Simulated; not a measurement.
## Single-point calculation of TiAs

- system: TiAs (P6₃/mmc, 8 atoms in the cell)
- method: DFT PBEsol, scalar-relativistic, plane waves, PAW, no spin polarisation

The structure derives from an entry of the Crystallography Open Database. Figures and captions count atoms from 1; the log counts them from 0 in places.

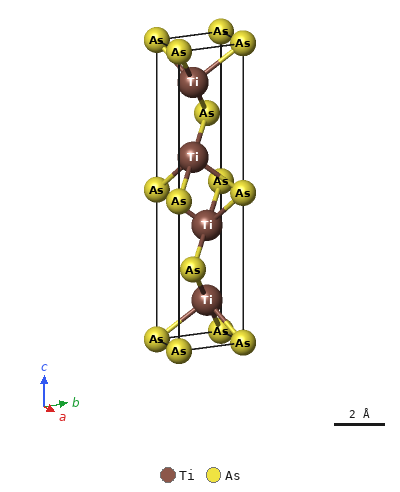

**Figure 1.** The structure as given in the input (ball-and-stick view of the cell of the calculation, seen slightly off an axis). An atom can appear more than once, as a periodic image.

**The input**
```yaml
crystal:
  lattice:
    - [3.65, 0.0, 0.0]
    - [-1.825, 3.1609927238, 0.0]
    - [0.0, 0.0, 12.3]
  atoms:
    - { symbol: Ti, position: [0.3333333333, 0.6666666667, 0.125] }
    - { symbol: Ti, position: [0.6666666667, 0.3333333333, 0.625] }
    - { symbol: Ti, position: [0.3333333333, 0.6666666667, 0.375] }
    - { symbol: Ti, position: [0.6666666667, 0.3333333333, 0.875] }
    - { symbol: As, position: [0.0, 0.0, 0.0] }
    - { symbol: As, position: [0.0, 0.0, 0.5] }
    - { symbol: As, position: [0.3333333333, 0.6666666667, 0.75] }
    - { symbol: As, position: [0.6666666667, 0.3333333333, 0.25] }
basis:
  ecutwfc: 420
  fft_grid_basis: typed
kpoints:
  mp_grid: { grid: [12, 12, 4] }
hamiltonian:
  xc: pbesol
  pseudopotentials: { kind: paw }
scf:
  occupations: { method: gaussian, width: 0.05 }
output:
  forces: true
  stress: true
  eigenvalues: true
  bader: true
  write_density: true
  volumetric_format: npy
```

Run on 2 threads of Intel Xeon @ 2.50GHz (Skylake/Cascade Lake), 189 GiB of memory available, shared host.

Command:
```bash
dft run input.yaml --threads 2 --pin off --max-ram 4096MiB --backend cpu --events-out ev --progress --plain --runs-dir out
```

**Log**
```
Engine: dft, x86_64-unknown-linux-gnu
Pseudopotentials: kind: paw
Pseudopotential: Ti, paw, valence charge 12, recommended cutoff 420 eV (normal), Ti.paw
Pseudopotential: As, paw, valence charge 15, recommended cutoff 420 eV (normal), As.paw
Functional definition: PBEsol
  exchange = pbesol_x
  correlation = pbesol_c
Crystal: 8 atoms, lattice volume = 141.913 Å³
Basis set: ecut = 420 eV, 2741 PW (Γ), exchange–correlation on 50×50×180 points (8 copies of the dense FFT grid, shifted against one another)
Bands: 65, of which v1, the nominal top of the filled ones, is band 54 counted from 1 (53 counted from 0)
Symmetry: 24 space group operations
Space group: P63/mmc (ITA 194), of the structure as read, at distance tolerance 5.2e-5 Å
k-points: 57 of 576
Non-local potential: Ti, projectors of the file, l = 0: 3, l = 1: 2, l = 2: 3, l = 3: 1
Non-local potential: As, projectors of the file, l = 0: 2, l = 1: 2, l = 2: 3, l = 3: 1
PAW form: soft (Blöchl's): semilocal exchange-correlation on the pseudo side does not see the compensation charge
PAW frozen core: Ti, regenerated for the run's functional, and the local potential with it (the file was generated under x = pbe(κ = 0.804, μ = 0.2195149727645171), c = pbe(β = 0.06672455060314922))
PAW frozen core: As, regenerated for the run's functional, and the local potential with it (the file was generated under x = pbe(κ = 0.804, μ = 0.2195149727645171), c = pbe(β = 0.06672455060314922))
PAW one-centre angular grid: Ti, 590 points (default); XC on 64 Gauss nodes
PAW one-centre angular grid: As, 590 points (default); XC on 64 Gauss nodes
Initial density: superposition of atomic densities (neutral atoms: chi_scale 0, normalization atom), corrected by the library's trained network
Initial wavefunctions: pseudopotential atomic-orbital guess
Functional: x = pbesol(κ = 0.804, μ = 0.12345679012345678), c = pbesol(β = 0.046)
SCF iter   1: F=—  HF=-29155.250663 eV  |F-HF|=—  |Δ(HF+E_count)|=         —  Δρ=5.83e-3  dr2=4.88e-2  ethr=1.77e-3  ⟨swp⟩=6.0  Hψ=13276  notcnv=0
preconditioner: auto → Kerker (q_TF=auto, 2.607 Å⁻¹)  [metal: Δε(μ)=0.004 eV  Ē_g=5.922 eV  σ=0.050 eV  W_gap=0.05  n_scr=52 (ndim 8)  ℏωp=18.7 eV  f_vac=0.000  D(μ)=5.82/eV (n_scr^D=52)]
SCF iter   2: F=—  HF=-29155.237618 eV  |F-HF|=—  |Δ(HF+E_count)|=   1.30e-2  Δρ=1.94e-3  dr2=5.12e-3  ethr=4.52e-5  ⟨swp⟩=2.5  Hψ=6392  notcnv=0  defer=214
SCF iter   3: F=—  HF=-29155.236794 eV  |F-HF|=—  |Δ(HF+E_count)|=   8.24e-4  Δρ=5.72e-4  dr2=4.07e-4  ethr=4.74e-6  ⟨swp⟩=2.6  Hψ=5843  notcnv=0  defer=214
SCF iter   4: F=—  HF=-29155.236818 eV  |F-HF|=—  |Δ(HF+E_count)|=   2.42e-5  Δρ=1.67e-4  dr2=6.41e-5  ethr=3.77e-7  ⟨swp⟩=2.0  Hψ=6349  notcnv=0  defer=214
SCF iter   5: F=—  HF=-29155.236731 eV  |F-HF|=—  |Δ(HF+E_count)|=   8.70e-5  Δρ=7.14e-5  dr2=1.08e-5  ethr=5.94e-8  ⟨swp⟩=2.0  Hψ=6254  notcnv=0  defer=214
SCF iter   6: F=—  HF=-29155.236729 eV  |F-HF|=—  |Δ(HF+E_count)|=   2.46e-6  Δρ=1.65e-5  dr2=5.40e-7  ethr=9.97e-9  ⟨swp⟩=3.0  Hψ=6401  notcnv=0  defer=214
SCF iter   7: F=-29155.236728 eV  HF=-29155.236728 eV  |F-HF|=9.32e-8  |Δ(HF+E_count)|=   1.97e-7  Δρ=5.55e-6  dr2=6.76e-8  ethr=9.26e-11  ⟨swp⟩=8.2  Hψ=14995  notcnv=0
SCF 1 converged in 7 iterations: F = -29155.236728 eV  dr2 = 6.76e-8
  greatest PAW one-centre occupation: 0.999 electrons in one spin orbital (limit 2), on the As atom at site 5 (counted from 0), in its partial waves of l = 2
SCF converged after 7 iterations
Free energy (F): -29155.236728 eV
Harris-Foulkes:  -29155.236728 eV  (|F-HF|=9.32e-8)
Internal energy: -29155.229350 eV  (E = F + TS)
E sigma→0 (E₀):  -29155.233039 eV
Entropy (-TS):   -0.007378 eV (-0.922 meV/atom)
Fermi energy:    13.247614 eV
--- Per-component energies (eV) ---
  E_band       = -1424.765927
  E_kinetic    = 1505.350130
  E_local      = -9420.576390  (includes V_loc(G=0)·N_el)
  E_nonlocal   = -2633.786156
  E_hartree    = 4846.642140
  E_xc         = -705.540202
  E_vxc        = -808.532884  (∫ρ·V_xc dr)
  E_paw        = -11263.979224  (= ΣΔE_a)
  E_vpaw       = 239.479088  (= ΣTr[D̂ρ^β])
  E_aug_tail   = 0.000530  (compensation charges beyond the density's cutoff)
  E_ewald      = -11487.763429
  E_core_change = 4.423252  (= ΣΔE_core)
  E_smearing   = -0.007378  (= −TS)
  E_closure    = -0.000000  (closes the sum)
  Σ components = -29155.236728   (vs F -29155.236728, Δ=0.00e0)
--- Forces (eV/Å), atoms counted from 1 ---
  atom   1  Ti     0.00000000     0.00000000    -0.91480039
  atom   2  Ti    -0.00000000     0.00000000    -0.91480039
  atom   3  Ti     0.00000000     0.00000000     0.91480039
  atom   4  Ti    -0.00000000     0.00000000     0.91480039
  atom   5  As    -0.00000000     0.00000000     0.00000000
  atom   6  As     0.00000000     0.00000000     0.00000000
  atom   7  As     0.00000000     0.00000000     0.00000000
  atom   8  As     0.00000000    -0.00000000     0.00000000
  max |Σ_I F_I| component: 1.11e-16 eV/Å
--- Stress (GPa, compression-positive) ---
       -5.673779       0.000000       0.000000
        0.000000      -5.673779       0.000000
        0.000000       0.000000      -6.604140
  P = ⅓ Tr σ = -5.9839 GPa (-59.839 kbar)
--- Band table (eV; the first three rows and the last of 57) ---
  k-point 0: bands = ["-43.9986", "-43.9957", "-43.9873", "-43.9844", "-22.3013", "-22.3013", "-22.3012", "-22.3012", "-22.2723", "-22.2722", "-22.2660", "-22.2660", "-22.2659", "-22.2659", "-22.1751", "-22.1751", "-22.1748", "-22.1748", "-22.1668", "-22.1668", "-22.1663", "-22.1663", "-22.1565", "-22.1565", "-20.4002", "-20.3682", "-20.3682", "-20.3643", "-20.3597", "-20.3597", "-20.3555", "-20.3555", "-20.3470", "-20.3470", "-20.2841", "-20.2472", "0.3287", "1.0457", "1.1904", "2.3029", "7.1116", "9.4445", "9.6483", "10.4322", "10.4322", "11.2420", "11.2420", "11.2834", "11.2834", "12.2395", "12.9968", "12.9968", "13.0580", "13.0580", "13.5115", "13.5115", "13.6940", "13.7143", "13.7489", "13.7489", "14.0900", "14.0900", "14.2410", "14.2410", "14.5875"]
  k-point 1: bands = ["-43.9982", "-43.9962", "-43.9868", "-43.9848", "-22.3013", "-22.3013", "-22.3012", "-22.3012", "-22.2723", "-22.2722", "-22.2659", "-22.2659", "-22.2659", "-22.2659", "-22.1751", "-22.1751", "-22.1748", "-22.1748", "-22.1667", "-22.1667", "-22.1664", "-22.1664", "-22.1565", "-22.1565", "-20.3961", "-20.3713", "-20.3675", "-20.3675", "-20.3621", "-20.3621", "-20.3531", "-20.3531", "-20.3478", "-20.3478", "-20.2769", "-20.2515", "0.3812", "0.7823", "1.5043", "2.1837", "7.3129", "8.6327", "10.4852", "10.4852", "10.5023", "10.9038", "10.9038", "11.7107", "11.7107", "12.0148", "12.7658", "12.7658", "13.0340", "13.0340", "13.3230", "13.3230", "13.6658", "13.6673", "13.8468", "13.8468", "14.1850", "14.1850", "14.5448", "14.5448", "14.6838"]
  k-point 2: bands = ["-43.9973", "-43.9973", "-43.9857", "-43.9857", "-22.3013", "-22.3013", "-22.3013", "-22.3013", "-22.2722", "-22.2722", "-22.2659", "-22.2659", "-22.2659", "-22.2659", "-22.1750", "-22.1750", "-22.1750", "-22.1750", "-22.1665", "-22.1665", "-22.1665", "-22.1665", "-22.1565", "-22.1565", "-20.3850", "-20.3850", "-20.3653", "-20.3653", "-20.3653", "-20.3653", "-20.3500", "-20.3500", "-20.3500", "-20.3500", "-20.2629", "-20.2629", "0.5358", "0.5358", "1.8820", "1.8820", "7.8582", "7.8582", "10.6433", "10.6433", "10.6433", "10.6433", "11.3796", "11.3796", "12.2298", "12.2298", "12.2298", "12.2298", "13.1435", "13.1435", "13.1435", "13.1435", "13.6338", "13.6338", "14.0355", "14.0355", "14.0355", "14.0355", "14.9152", "14.9152", "15.2728"]
  k-point 56: bands = ["-43.9915", "-43.9915", "-43.9806", "-43.9806", "-22.3014", "-22.3014", "-22.3012", "-22.3012", "-22.2692", "-22.2692", "-22.2645", "-22.2645", "-22.2644", "-22.2644", "-22.1817", "-22.1817", "-22.1752", "-22.1752", "-22.1642", "-22.1642", "-22.1598", "-22.1598", "-22.1533", "-22.1533", "-20.4222", "-20.4222", "-20.4173", "-20.4173", "-20.4040", "-20.4040", "-20.3925", "-20.3925", "-20.3490", "-20.3490", "-20.2405", "-20.2405", "2.4853", "2.4853", "2.6137", "2.6137", "8.2917", "8.2917", "8.6454", "8.6454", "8.8700", "8.8700", "9.6519", "9.6519", "10.1767", "10.1767", "10.5188", "10.5188", "13.5408", "13.5408", "13.8413", "13.8413", "13.9127", "13.9127", "14.5101", "14.5101", "14.5416", "14.5416", "14.8424", "14.8424", "15.1785"]
--- Bader charges: 8 sites ---
  site symbol  charge [e]  shift [e]
     0     Ti      1.3180     0.0019
     1     Ti      1.3180     0.0019
     2     Ti      1.3180     0.0019
     3     Ti      1.3180     0.0019
     4     As     -1.3610     0.0018
     5     As     -1.3610     0.0018
     6     As     -1.2750     0.0019
     7     As     -1.2750     0.0019
  estimated error of the sums over rays = 6.0e-4 e
```

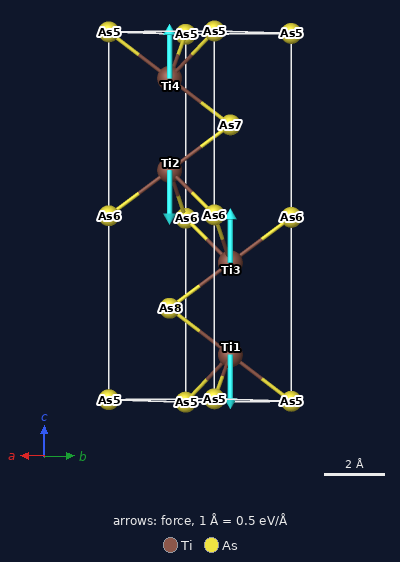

**Figure 2.** Forces on the atoms as teal arrows (ball-and-stick view of the cell of the calculation, seen at an oblique angle; atoms are numbered from 1 in the order of the input). The largest act on all 4 Ti atoms (0.91 eV/Å). The geometry is not a stationary point of this energy.

**Summary**

```tsv
quantity	value
outcome	converged
space group (tolerance 0.01 Å)	P6₃/mmc (194)
electrons treated	108
free energy	−29155.2367 eV
Fermi energy	13.248 eV
gap on the k-point mesh	none (metallic)
pressure	−5.98 GPa
largest force (length of the vector)	0.915 eV/Å
wall time	95 s (CPU time 3.1 min)
peak memory	0.71 GiB
```

**Notes**

The cell is under a tension of 6.0 GPa at this level, so it is not at its equilibrium volume.
